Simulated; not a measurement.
**Run report: HfBe2, geometry relaxation**

- system: HfBe2 (P6/mmm, 3 atoms in the cell)
- method: DFT PBE, scalar-relativistic, plane waves, PAW, no spin polarisation

The structure derives from a Materials Project entry.

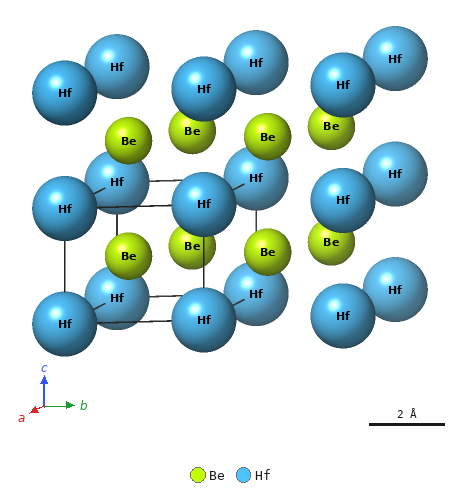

Fig. 1: The input geometry (spheres-only view of the cell of the calculation, repeated 1 × 2 × 2, seen slightly off an axis).

Summary

| quantity | value |
| --- | --- |
| outcome | converged |
| space group (tolerance 0.01 Å) | P6/mmm (191) |
| electrons treated | 30 |
| free energy | −15907.3995 eV |
| Fermi energy | 13.459 eV |
| gap on the k-point mesh | none (metallic) |
| pressure | −0.02 GPa |
| final volume | 39.39 Å³ |
| largest force (length of the vector) at the end | under 0.001 eV/Å |
| final cell | a = 3.776 Å, b = 3.776 Å, c = 3.189 Å, α = 90.00°, β = 90.00°, γ = 120.00° |
| hardware | 8 threads of Arm Neoverse V2, 24 GiB of memory available, shared host |
| wall time | 2.9 s (CPU time 16 s) |
| peak memory | 0.43 GiB |

Spin–orbit coupling is left out, which matters for Hf.

Input
```yaml
crystal:
  lattice:
    - [3.7795013321, 0.0, 0.0]
    - [-1.889750666, 3.2731441672, 0.0]
    - [0.0, 0.0, 3.1699582]
  atoms:
    - { symbol: Be, position: [0.3333333333, 0.6666666667, 0.5] }
    - { symbol: Be, position: [0.6666666667, 0.3333333333, 0.5] }
    - { symbol: Hf, position: [0.0, 0.0, 0.0] }
basis:
  ecutwfc: 420
  ecutrho_ratio: 4
kpoints:
  mp_grid: { grid: [10, 10, 10] }
hamiltonian:
  xc: pbe
scf:
  occupations: { method: gaussian, width: 0.05 }
output:
  forces: true
  stress: true
  eigenvalues: true
relax:
  f_tol: 0.01
  max_steps: 60
  cell: { stress_tol: 0.04 }
```

Launched with:
```bash
dft run input.yaml --threads 8 --pin off --max-ram 15360MiB --backend cpu --events-out ev --progress --plain --runs-dir out
```

Output
```
Engine: dft, aarch64-unknown-linux-gnu
Pseudopotentials: kind: paw
Pseudopotential: Be, paw, valence charge 2, recommended cutoff 420 eV (normal), Be.paw
Pseudopotential: Hf, paw, valence charge 26, recommended cutoff 420 eV (normal), Hf.paw
Functional definition: PBE
  parameter kappa = 0.804
  parameter beta = 0.06672455060314922
  exchange = pbe_x(kappa = kappa, mu = beta*pi^2/3)
  correlation = pbe_c(beta = beta)
Crystal: 3 atoms, lattice volume = 39.215 Å³
Basis set: ecut = 420 eV, 767 PW (Γ), exchange–correlation on 54×54×48 points (8 copies of the dense FFT grid, shifted against one another)
Bands: 19, of which v1, the nominal top of the filled ones, is band 15 counted from 1 (14 counted from 0)
Symmetry: 24 space group operations
Space group: P6/mmm (ITA 191), of the structure as read, at distance tolerance 3.4e-5 Å
k-points: 84 of 1000
Non-local potential: Be, projectors of the file, l = 0: 2, l = 1: 2, l = 2: 1
Non-local potential: Hf, projectors of the file, l = 0: 3, l = 1: 2, l = 2: 2, l = 3: 3
PAW form: soft (Blöchl's): semilocal exchange-correlation on the pseudo side does not see the compensation charge
PAW one-centre angular grid: Be, 110 points (default); XC on 64 Gauss nodes
PAW one-centre angular grid: Hf, 590 points (default); XC on 64 Gauss nodes
Initial density: superposition of atomic densities (neutral atoms: chi_scale 0, normalization atom), corrected by the library's trained network
Initial wavefunctions: pseudopotential atomic-orbital guess
Functional: x = pbe(κ = 0.804, μ = 0.2195149727645171), c = pbe(β = 0.06672455060314922)
SCF iter   1: F=—  HF=-15907.401585 eV  |F-HF|=—  |Δ(HF+E_count)|=         —  Δρ=5.16e-3  dr2=1.21e-2  ethr=1.77e-3  ⟨swp⟩=5.2  Hψ=6867  notcnv=0
preconditioner: auto → none  [metal: Δε(μ)=0.027 eV  Ē_g=16.302 eV  σ=0.050 eV  W_gap=0.30  n_scr=8 (ndim 8)  ℏωp=31.4 eV  f_vac=0.000  D(μ)=2.14/eV (n_scr^D=20)  sad-step TF]
SCF iter   2: F=—  HF=-15907.399912 eV  |F-HF|=—  |Δ(HF+E_count)|=   1.67e-3  Δρ=3.22e-3  dr2=4.87e-3  ethr=4.04e-5  ⟨swp⟩=1.0  Hψ=2269  notcnv=0
SCF iter   3: F=—  HF=-15907.399044 eV  |F-HF|=—  |Δ(HF+E_count)|=   8.67e-4  Δρ=8.93e-4  dr2=5.18e-4  ethr=1.62e-5  ⟨swp⟩=2.0  Hψ=2645  notcnv=0
SCF iter   4: F=—  HF=-15907.398709 eV  |F-HF|=—  |Δ(HF+E_count)|=   3.36e-4  Δρ=2.05e-4  dr2=6.80e-6  ethr=1.73e-6  ⟨swp⟩=2.0  Hψ=2838  notcnv=0
SCF iter   5: F=—  HF=-15907.398705 eV  |F-HF|=—  |Δ(HF+E_count)|=   4.18e-6  Δρ=3.10e-5  dr2=3.17e-7  ethr=2.27e-8  ⟨swp⟩=2.1  Hψ=2567  notcnv=0
SCF iter   6: F=-15907.398704 eV  HF=-15907.398704 eV  |F-HF|=9.74e-8  |Δ(HF+E_count)|=   1.01e-7  Δρ=1.16e-5  dr2=9.35e-8  ethr=3.33e-10  ⟨swp⟩=5.5  Hψ=6777  notcnv=0
SCF 1 converged in 6 iterations: F = -15907.398704 eV  dr2 = 9.35e-8
  greatest PAW one-centre occupation: 0.998 electrons in one spin orbital (limit 2), on the Hf atom at site 2 (counted from 0), in its partial waves of l = 0
relax step   1: F+E_penalty+E_count = -15907.39870436 eV  Δ(F+E_penalty+E_count) = +0.000e0 eV  max|allowed force component| = 1.850e-17 eV/Å  Δτ_max = 0.0000 Å  P = +0.562 GPa  Ω = 39.215 Å³  (6 SCF iters, dr2 threshold 1.00e-7 eV, accepted)
Crystal: 3 atoms, lattice volume = 39.687 Å³
Basis set: ecut = 420 eV, 791 PW (Γ), exchange–correlation on 54×54×48 points (8 copies of the dense FFT grid, shifted against one another)
Initial density: handed on by an earlier stage of this run
Initial wavefunctions: those handed on with the density
iter 1 solved again at ethr=2.76e-6 eV; its pass at ethr=3.10e-3 eV (dr2=8.28e-4 eV) is discarded
SCF iter   1: F=—  HF=-15907.398373 eV  |F-HF|=—  |Δ(HF+E_count)|=         —  Δρ=1.08e-3  dr2=8.75e-4  ethr=2.76e-6  ⟨swp⟩=1.7  Hψ=8842  notcnv=0
preconditioner: auto → none  [metal: Δε(μ)=0.010 eV  Ē_g=16.293 eV  σ=0.050 eV  W_gap=0.11  n_scr=8 (ndim 8)  ℏωp=31.2 eV  f_vac=0.000  D(μ)=1.86/eV (n_scr^D=20)]
SCF iter   2: F=—  HF=-15907.398047 eV  |F-HF|=—  |Δ(HF+E_count)|=   3.26e-4  Δρ=2.66e-4  dr2=2.82e-5  ethr=2.76e-6  ⟨swp⟩=2.4  Hψ=2477  notcnv=0
SCF iter   3: F=—  HF=-15907.398033 eV  |F-HF|=—  |Δ(HF+E_count)|=   1.32e-5  Δρ=1.18e-4  dr2=5.37e-6  ethr=9.39e-8  ⟨swp⟩=2.0  Hψ=2749  notcnv=0
SCF iter   4: F=—  HF=-15907.398031 eV  |F-HF|=—  |Δ(HF+E_count)|=   2.70e-6  Δρ=6.33e-5  dr2=5.61e-7  ethr=1.79e-8  ⟨swp⟩=2.0  Hψ=2855  notcnv=0
SCF iter   5: F=-15907.398031 eV  HF=-15907.398031 eV  |F-HF|=4.56e-9  |Δ(HF+E_count)|=   5.12e-7  Δρ=4.21e-6  dr2=3.63e-9  ethr=1.00e-9  ⟨swp⟩=5.0  Hψ=7008  notcnv=0
SCF 2 converged in 5 iterations: F = -15907.398031 eV  dr2 = 3.63e-9
relax step   2: F+E_penalty+E_count = -15907.39803128 eV  Δ(F+E_penalty+E_count) = +6.731e-4 eV  max|allowed force component| = 3.238e-17 eV/Å  Δτ_max = 0.0000 Å  P = -0.990 GPa  Ω = 39.687 Å³  energy of the carried Pulay correction = -1.320e-4 eV  (5 SCF iters, dr2 threshold 3.00e-7 eV, rejected (line search))
Crystal: 3 atoms, lattice volume = 39.398 Å³
iter 1 solved again at ethr=7.28e-7 eV; its pass at ethr=3.10e-3 eV (dr2=2.18e-4 eV) is discarded
SCF iter   1: F=—  HF=-15907.399553 eV  |F-HF|=—  |Δ(HF+E_count)|=         —  Δρ=5.89e-4  dr2=2.58e-4  ethr=7.28e-7  ⟨swp⟩=2.1  Hψ=8732  notcnv=0
preconditioner: auto → none  [metal: Δε(μ)=0.005 eV  Ē_g=16.279 eV  σ=0.050 eV  W_gap=0.05  n_scr=8 (ndim 8)  ℏωp=31.3 eV  f_vac=0.000  D(μ)=1.90/eV (n_scr^D=20)]
SCF iter   2: F=—  HF=-15907.399461 eV  |F-HF|=—  |Δ(HF+E_count)|=   9.17e-5  Δρ=1.62e-4  dr2=1.22e-5  ethr=7.28e-7  ⟨swp⟩=2.0  Hψ=2689  notcnv=0
SCF iter   3: F=—  HF=-15907.399451 eV  |F-HF|=—  |Δ(HF+E_count)|=   1.06e-5  Δρ=6.95e-5  dr2=1.85e-6  ethr=4.07e-8  ⟨swp⟩=2.0  Hψ=2724  notcnv=0
SCF iter   4: F=—  HF=-15907.399449 eV  |F-HF|=—  |Δ(HF+E_count)|=   1.57e-6  Δρ=3.52e-5  dr2=2.01e-7  ethr=6.18e-9  ⟨swp⟩=2.0  Hψ=2856  notcnv=0
SCF iter   5: F=—  HF=-15907.399449 eV  |F-HF|=—  |Δ(HF+E_count)|=   1.49e-7  Δρ=2.20e-6  dr2=1.89e-9  ethr=6.69e-10  ⟨swp⟩=2.0  Hψ=2820  notcnv=0
SCF iter   6: F=—  HF=-15907.399449 eV  |F-HF|=—  |Δ(HF+E_count)|=   2.39e-9  Δρ=1.28e-6  dr2=4.33e-10  ethr=6.32e-12  ⟨swp⟩=2.0  Hψ=2855  notcnv=0
SCF iter   7: F=-15907.399449 eV  HF=-15907.399449 eV  |F-HF|=2.91e-11  |Δ(HF+E_count)|=  2.73e-10  Δρ=2.82e-7  dr2=1.47e-11  ethr=1.00e-12  ⟨swp⟩=4.0  Hψ=8109  notcnv=0
the search or the solves at the SCF's close seem to have found levels that the self-consistency loop had missed (the run counts 1). By its estimate they hold under 1e-12 electrons; where the run keeps them, the occupations were computed again with them
SCF 3 converged in 7 iterations: F = -15907.399449 eV  dr2 = 1.47e-11
relax step   3: F+E_penalty+E_count = -15907.39944924 eV  Δ(F+E_penalty+E_count) = -7.449e-4 eV  max|allowed force component| = 7.556e-17 eV/Å  Δτ_max = 0.0000 Å  P = -0.058 GPa  Ω = 39.398 Å³  energy of the carried Pulay correction = -5.185e-5 eV  (7 SCF iters, accepted)
Crystal: 3 atoms, lattice volume = 39.387 Å³
iter 1 solved again at ethr=1.88e-9 eV; its pass at ethr=3.10e-3 eV (dr2=5.65e-7 eV) is discarded
SCF iter   1: F=—  HF=-15907.399458 eV  |F-HF|=—  |Δ(HF+E_count)|=         —  Δρ=2.77e-5  dr2=6.12e-7  ethr=1.88e-9  ⟨swp⟩=2.3  Hψ=8486  notcnv=0
preconditioner: auto → none  [metal: Δε(μ)=0.004 eV  Ē_g=16.286 eV  σ=0.050 eV  W_gap=0.05  n_scr=8 (ndim 8)  ℏωp=31.3 eV  f_vac=0.000  D(μ)=1.89/eV (n_scr^D=20)]
SCF iter   2: F=—  HF=-15907.399456 eV  |F-HF|=—  |Δ(HF+E_count)|=   2.03e-6  Δρ=1.12e-5  dr2=8.72e-8  ethr=1.88e-9  ⟨swp⟩=2.2  Hψ=2699  notcnv=0
SCF iter   3: F=-15907.399456 eV  HF=-15907.399456 eV  |F-HF|=1.15e-9  |Δ(HF+E_count)|=   3.16e-8  Δρ=3.59e-6  dr2=2.57e-9  ethr=4.44e-11  ⟨swp⟩=4.3  Hψ=5708  notcnv=0
SCF 4 converged in 3 iterations: F = -15907.399456 eV  dr2 = 2.57e-9
relax step   4: F+E_penalty+E_count = -15907.39945620 eV  Δ(F+E_penalty+E_count) = -6.953e-6 eV  max|allowed force component| = 3.469e-17 eV/Å  Δτ_max = 0.0000 Å  P = -0.022 GPa  Ω = 39.387 Å³  energy of the carried Pulay correction = -4.879e-5 eV  (3 SCF iters, dr2 threshold 1.33e-8 eV, accepted)
Initial wavefunctions: pseudopotential atomic-orbital guess (no wavefunctions were taken with the density)
iter 1 solved again at ethr=1.01e-8 eV; its pass at ethr=3.10e-3 eV (dr2=3.04e-6 eV) is discarded
SCF iter   1: F=—  HF=-15907.399508 eV  |F-HF|=—  |Δ(HF+E_count)|=         —  Δρ=8.61e-6  dr2=7.02e-9  ethr=1.01e-8  ⟨swp⟩=3.1  Hψ=11294  notcnv=0
SCF iter   2: F=—  HF=-15907.399506 eV  |F-HF|=—  |Δ(HF+E_count)|=   1.89e-6  Δρ=4.95e-6  dr2=6.28e-9  ethr=2.34e-11  ⟨swp⟩=2.1  Hψ=2923  notcnv=0
SCF iter   3: F=—  HF=-15907.399506 eV  |F-HF|=—  |Δ(HF+E_count)|=  1.75e-10  Δρ=2.35e-6  dr2=7.01e-10  ethr=2.09e-11  ⟨swp⟩=2.0  Hψ=2774  notcnv=0
SCF iter   4: F=—  HF=-15907.399506 eV  |F-HF|=—  |Δ(HF+E_count)|=  6.62e-10  Δρ=1.00e-6  dr2=7.35e-11  ethr=2.34e-12  ⟨swp⟩=2.4  Hψ=2312  notcnv=0
SCF iter   5: F=-15907.399506 eV  HF=-15907.399506 eV  |F-HF|=1.09e-11  |Δ(HF+E_count)|=  1.60e-10  Δρ=2.39e-7  dr2=7.06e-12  ethr=1.00e-12  ⟨swp⟩=5.3  Hψ=7075  notcnv=0
SCF 5 converged in 5 iterations: F = -15907.399506 eV  dr2 = 7.06e-12
relax step   5: F+E_penalty+E_count = -15907.39950648 eV  Δ(F+E_penalty+E_count) = -5.028e-5 eV  max|allowed force component| = 3.701e-17 eV/Å  Δτ_max = 0.0000 Å  P = -0.022 GPa  Ω = 39.387 Å³  stress off target by 2.99e-2 GPa  SCF on the basis re-selected at this cell (its energy is not comparable with the rows above)  (5 SCF iters)
```

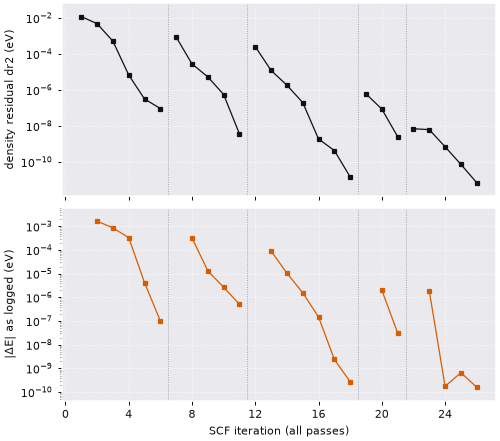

Fig. 2: Convergence of the self-consistent field: density residual dr2 and size of the energy change against the SCF iteration. The dotted lines part the SCF passes of the relaxation: geometry steps, rejected trials and re-solves on a re-selected basis. The 5 passes take 3 to 7 iterations each, 26 in all.

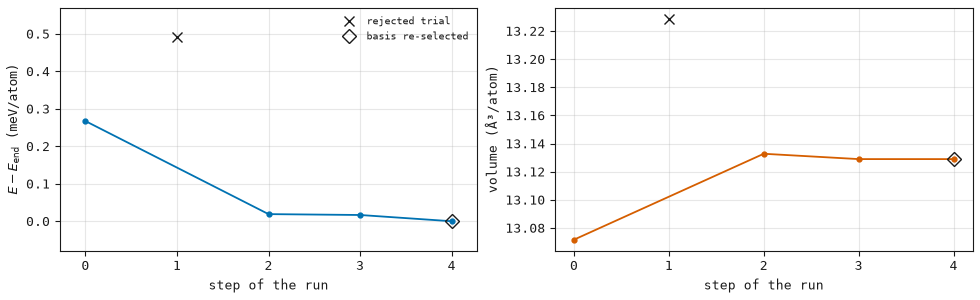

Fig. 3: Progress of the relaxation, step by step (the first geometry is step 0 here and step 1 in the log).

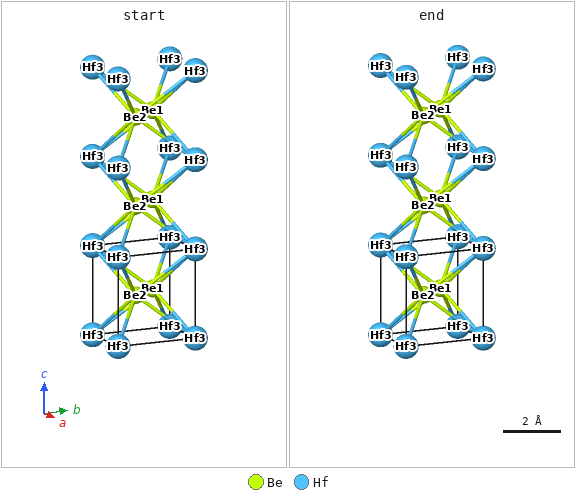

Fig. 4: Before (left) and after (right) the relaxation, at one scale (ball-and-stick view of the cell of the calculation, repeated 1 × 1 × 3, seen slightly off an axis). After 3 geometry steps the energy has fallen by 0.3 meV per atom. All forces vanish by symmetry, so only the cell relaxes. The pressure goes from 0.56 to −0.02 GPa. The line search rejected the trial step at point 1 (counted from 0) and went back. No atom moves by more than 0.005 Å relative to the cell. The volume changes by +0.4 %, with a = b 3.780 → 3.776 Å (−0.1 %), c 3.170 → 3.189 Å (+0.6 %). Among the contacts that change: Be1–Hf3 2.697 → 2.701 Å. The space group stays P6/mmm (No. 191). A last SCF at the same geometry on a re-selected plane-wave basis shifts the energy by next to nothing (0.0 meV per atom). (Atoms are counted from 1 in the order of the input.)

```
basis re-selected at this cell: Δ(F+E_penalty+E_count) = -5.028e-5 eV, ΔP = +0.001 GPa vs the last step (what re-selecting the basis moved, of the pressure what is left beyond the Pulay correction that the steps carried, after the strain that the cell walked since its last selection, with what the two solves' SCF thresholds leave and, on support functions, any second-order correction that the steps lacked; it is no measure of the basis error at this ecutwfc). This SCF's stress stands 2.99e-2 GPa from its target on what of the cell is left free (relax.cell.stress_tol is 4.00e-2 GPa) and its largest allowed force component is 3.70e-17 eV/Å (relax.f_tol is 1.00e-2 eV/Å): within both
SCF converged after 5 iterations
Free energy (F): -15907.399506 eV
Harris-Foulkes:  -15907.399506 eV  (|F-HF|=1.09e-11)
Internal energy: -15907.397143 eV  (E = F + TS)
E sigma→0 (E₀):  -15907.398325 eV
Entropy (-TS):   -0.002363 eV (-0.788 meV/atom)
Fermi energy:    13.459244 eV
--- Per-component energies (eV) ---
  E_band       = -75.554925
  E_kinetic    = 461.747243
  E_local      = -6202.434465  (includes V_loc(G=0)·N_el)
  E_nonlocal   = -1234.599760
  E_hartree    = 2892.650917
  E_xc         = -338.384147
  E_vxc        = -306.207069  (∫ρ·V_xc dr)
  E_paw        = -7046.538152  (= ΣΔE_a)
  E_vpaw       = 1420.637237  (= ΣTr[D̂ρ^β])
  E_aug_tail   = -0.000003  (compensation charges beyond the density's cutoff)
  E_ewald      = -4439.838777
  E_smearing   = -0.002363  (= −TS)
  E_closure    = -0.000000  (closes the sum)
  Σ components = -15907.399506   (vs F -15907.399506, Δ=0.00e0)
--- Forces (eV/Å), atoms counted from 1 ---
  atom   1  Be     0.00000000    -0.00000000     0.00000000
  atom   2  Be    -0.00000000     0.00000000     0.00000000
  atom   3  Hf     0.00000000     0.00000000     0.00000000
  max |Σ_I F_I| component: 1.58e-30 eV/Å
--- Stress (GPa, compression-positive) ---
       -0.029906      -0.000000       0.000000
       -0.000000      -0.029906       0.000000
        0.000000       0.000000      -0.005362
  P = ⅓ Tr σ = -0.0217 GPa (-0.217 kbar)
--- Band table (eV; the first three rows and the last of 84) ---
  k-point 0: bands = ["-47.8081", "-16.4698", "-16.4698", "-16.2121", "2.1921", "2.2163", "2.2298", "2.2298", "2.2374", "2.2374", "2.2717", "5.4297", "12.4661", "12.4661", "13.0428", "17.1663", "17.9840", "17.9840", "19.1493"]
  k-point 1: bands = ["-47.8063", "-16.4656", "-16.4656", "-16.2531", "2.1922", "2.2163", "2.2283", "2.2283", "2.2402", "2.2402", "2.2673", "5.6035", "12.5994", "12.5994", "12.9746", "16.8965", "16.8965", "17.0178", "19.5881"]
  k-point 2: bands = ["-47.8017", "-16.4545", "-16.4545", "-16.3590", "2.1923", "2.2165", "2.2244", "2.2244", "2.2479", "2.2479", "2.2564", "6.1018", "12.5269", "12.9963", "12.9963", "15.6515", "15.6515", "17.1408", "19.5203"]
  k-point 83: bands = ["-47.7857", "-16.6061", "-16.5108", "-16.4901", "2.2010", "2.2091", "2.2197", "2.2223", "2.2387", "2.2635", "2.2648", "9.6806", "10.2002", "12.3291", "12.4935", "12.7300", "16.9310", "19.1414", "20.4374"]
--- Relaxed structure (4 steps of the walk, 3 accepted, 1 SCFs on fresh bases) ---
  F+E_penalty+E_count = -15907.39950648 eV   max|allowed force component| = 3.701e-17 eV/Å   (the final SCF, on the basis selected at the relaxed cell)
  cell:  # Å, volume = 39.3869 Å³
    - [3.776332201801843, -2.8843306573657897e-11, 0.0]
    - [-1.8881661008759425, 3.270399619904041, 0.0]
    - [0.0, 0.0, 3.189191436070224]
  atoms:
    - { symbol: Be, position: [0.3333333333333333, 0.6666666666666666, 0.5] }
    - { symbol: Be, position: [0.6666666666666667, 0.33333333333333326, 0.5] }
    - { symbol: Hf, position: [-4.887641946849078e-37, 3.268909114744117e-36, 0.0] }
```

Trajectory as extended XYZ (Å, eV, eV/Å), 5 frames, from step=1 to step=5
```
3
Lattice="3.7795 0.0000 0.0000 -1.8898 3.2731 0.0000 0.0000 0.0000 3.1700" Properties=species:S:1:pos:R:3:forces:R:3 step=1 energy=-15907.39870 pressure_GPa=0.56
Be    0.0000    2.1821    1.5850    0.0000   0.0000   0.0000
Be    1.8898    1.0910    1.5850    0.0000   0.0000   0.0000
Hf    0.0000    0.0000    0.0000    0.0000   0.0000   0.0000
3
Lattice="3.7779 0.0000 0.0000 -1.8890 3.2718 0.0000 0.0000 0.0000 3.2107" Properties=species:S:1:pos:R:3:forces:R:3 step=2 energy=-15907.39803 pressure_GPa=-0.99 accepted=F
Be    0.0000    2.1812    1.6054    0.0000   0.0000   0.0000
Be    1.8890    1.0906    1.6054    0.0000   0.0000   0.0000
Hf    0.0000    0.0000    0.0000    0.0000   0.0000   0.0000
3
Lattice="3.7769 0.0000 0.0000 -1.8885 3.2709 0.0000 0.0000 0.0000 3.1891" Properties=species:S:1:pos:R:3:forces:R:3 step=3 energy=-15907.39945 pressure_GPa=-0.06
Be    0.0000    2.1806    1.5946    0.0000   0.0000   0.0000
Be    1.8885    1.0903    1.5946    0.0000   0.0000   0.0000
Hf    0.0000    0.0000    0.0000    0.0000   0.0000   0.0000
3
Lattice="3.7763 0.0000 0.0000 -1.8882 3.2704 0.0000 0.0000 0.0000 3.1892" Properties=species:S:1:pos:R:3:forces:R:3 step=4 energy=-15907.39946 pressure_GPa=-0.02
Be    0.0000    2.1803    1.5946    0.0000   0.0000   0.0000
Be    1.8882    1.0901    1.5946    0.0000   0.0000   0.0000
Hf    0.0000    0.0000    0.0000    0.0000   0.0000   0.0000
3
Lattice="3.7763 0.0000 0.0000 -1.8882 3.2704 0.0000 0.0000 0.0000 3.1892" Properties=species:S:1:pos:R:3:forces:R:3 step=5 energy=-15907.39951 pressure_GPa=-0.02
Be    0.0000    2.1803    1.5946    0.0000   0.0000   0.0000
Be    1.8882    1.0901    1.5946    0.0000   0.0000   0.0000
Hf    0.0000    0.0000    0.0000    0.0000   0.0000   0.0000
```
